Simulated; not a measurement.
Run report: C$_{3}$H$_{7}$FSi, single-point calculation

The run: single-point calculation of C$_{3}$H$_{7}$FSi, SMILES C=C[SiH](C)F. Method and program: RKS PBE/def2-TZVP.

Some settings of this run were made unusual or wrong on purpose. The geometry comes from this level: PBE0-D4/def2-TZVP. Figures and captions count atoms from 1; the log counts them from 0 in places.

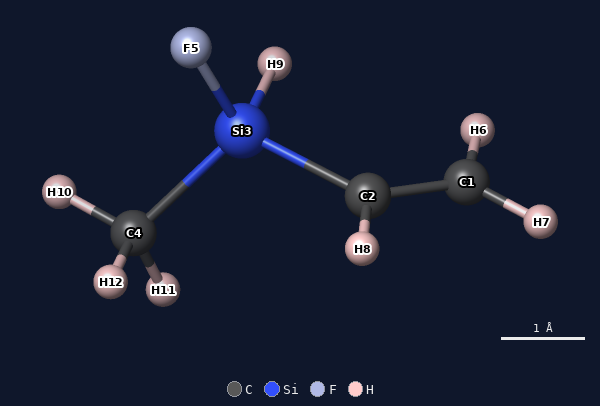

Figure 1. The input geometry (ball-and-stick view, seen at a tilt; atoms are numbered from 1 in the order of the input).

What the run reported

```csv
quantity,value
outcome,converged
total energy,−13950.0087 eV
SCF solution under orbital rotations,stable
largest force (length of the vector),177.206 eV/Å
dipole moment,12.21 D
hardware,"4 threads of Intel Xeon @ 2.50GHz, 15 GiB of memory available, shared host"
wall time,18 s (CPU time 63 s)
peak memory,0.53 GiB
```

Diagnosis

A setting was made wrong on purpose: grid. The program still converged; that alone doesn't make its numbers results for the intended system.

Input
```yaml
crystal:
  periodic: [false, false, false]
  atoms:
    - {symbol: C, position_ang: [-2.217898, -0.209702, 0.002751]}
    - {symbol: C, position_ang: [-1.089485, 0.229702, -0.549483]}
    - {symbol: Si, position_ang: [0.439080, 0.520431, 0.453821]}
    - {symbol: C, position_ang: [1.889625, -0.466007, -0.150819]}
    - {symbol: F, position_ang: [0.841057, 2.074266, 0.365905]}
    - {symbol: H, position_ang: [-2.295020, -0.389272, 1.072059]}
    - {symbol: H, position_ang: [-3.113423, -0.409332, -0.579395]}
    - {symbol: H, position_ang: [-1.073672, 0.394783, -1.626254]}
    - {symbol: H, position_ang: [0.123779, 0.222672, 1.876020]}
    - {symbol: H, position_ang: [2.783667, -0.245419, 0.437203]}
    - {symbol: H, position_ang: [1.682451, -1.536286, -0.069634]}
    - {symbol: H, position_ang: [2.106940, -0.241034, -1.198073]}
basis:
  gaussian: {orbitals: def2-TZVP, final_grid: {core_spheres: 1, valence_spheres: 1, degree: 1}}
hamiltonian: {xc: {name: PBE}}
output: {forces: true}
```

Run as:
```bash
dft run in.yaml --threads 4 --pin off --events-out ev --progress --plain --max-ram 10444MiB
```

Output
```
Functional definition: PBE
  name "PBE"
  cite "Perdew, Burke & Ernzerhof, Phys. Rev. Lett. 77, 3865 (1996) doi:10.1103/PhysRevLett.77.3865"
  parent pbe
  parameter kappa = 0.804
  parameter beta = 0.06672455060314922
  exchange = pbe_x(kappa = kappa, mu = beta*pi^2/3)
  correlation = pbe_c(beta = beta)
1256 factors; their error is unknown
mean field evaluation 1: about -13796.2384 eV, gradient 8.6e1 eV
mean field evaluation 2: about -13775.1622 eV, gradient 1.2e2 eV
mean field evaluation 4: about -13812.4496 eV, gradient 1.0e1 eV
mean field evaluation 8: about -13782.9388 eV, gradient 3.3e2 eV
mean field evaluation 16: about -13925.0682 eV, gradient 3.0e1 eV
mean field evaluation 32: about -13950.0291 eV, gradient 4.6e-4 eV
a density is far from that of the atoms, so the factors are made again for it
2023 factors; integrals over basis functions are off by at most 1.1e-4 eV
mean field evaluation 64: about -13948.3224 eV, gradient 1.7e1 eV
mean field -13950.00857089 eV, -512.6533593249 hartree, gradient 3.1e-5 eV, S^2 0.000000; 0 other end points of the search recorded, 0 dependent functions left out
the calculation of the forces begins
reference -13950.00868328 eV, -512.6533634552 hartree; 24, 24 occupied and 179, 179 virtual orbitals, 2023 factors
Total energy: -13950.00868328 eV, -512.6533634552 hartree
Atom 0 at    -2.217898    -0.209702     0.002751 Å, force   163.010584    58.550048   -37.437192 eV/Å
Atom 1 at    -1.089485     0.229702    -0.549483 Å, force  -127.336855    -9.073219    73.202539 eV/Å
Atom 2 at     0.439080     0.520431     0.453821 Å, force   -54.842187   -10.853086   -75.082789 eV/Å
Atom 3 at     1.889625    -0.466007    -0.150819 Å, force    -7.456823    10.904011    11.850182 eV/Å
Atom 4 at     0.841057     2.074266     0.365905 Å, force    28.166468    -2.736202    33.441952 eV/Å
Atom 5 at    -2.295020    -0.389272     1.072059 Å, force     0.224931    -5.428620     8.345845 eV/Å
Atom 6 at    -3.113423    -0.409332    -0.579395 Å, force    -7.082086    -2.181845   -10.624451 eV/Å
Atom 7 at    -1.073672     0.394783    -1.626254 Å, force     6.573708   -41.490989   -10.249411 eV/Å
Atom 8 at     0.123779     0.222672     1.876020 Å, force    -3.003120    -5.429796     9.291222 eV/Å
Atom 9 at     2.783667    -0.245419     0.437203 Å, force     1.706544     3.487759     6.445449 eV/Å
Atom 10 at     1.682451    -1.536286    -0.069634 Å, force    -0.612203     0.782362     1.210299 eV/Å
Atom 11 at     2.106940    -0.241034    -1.198073 Å, force     0.651039     3.469577   -10.393644 eV/Å
Dipole moment:     1.950279    -1.023345     1.269019 e Å
```
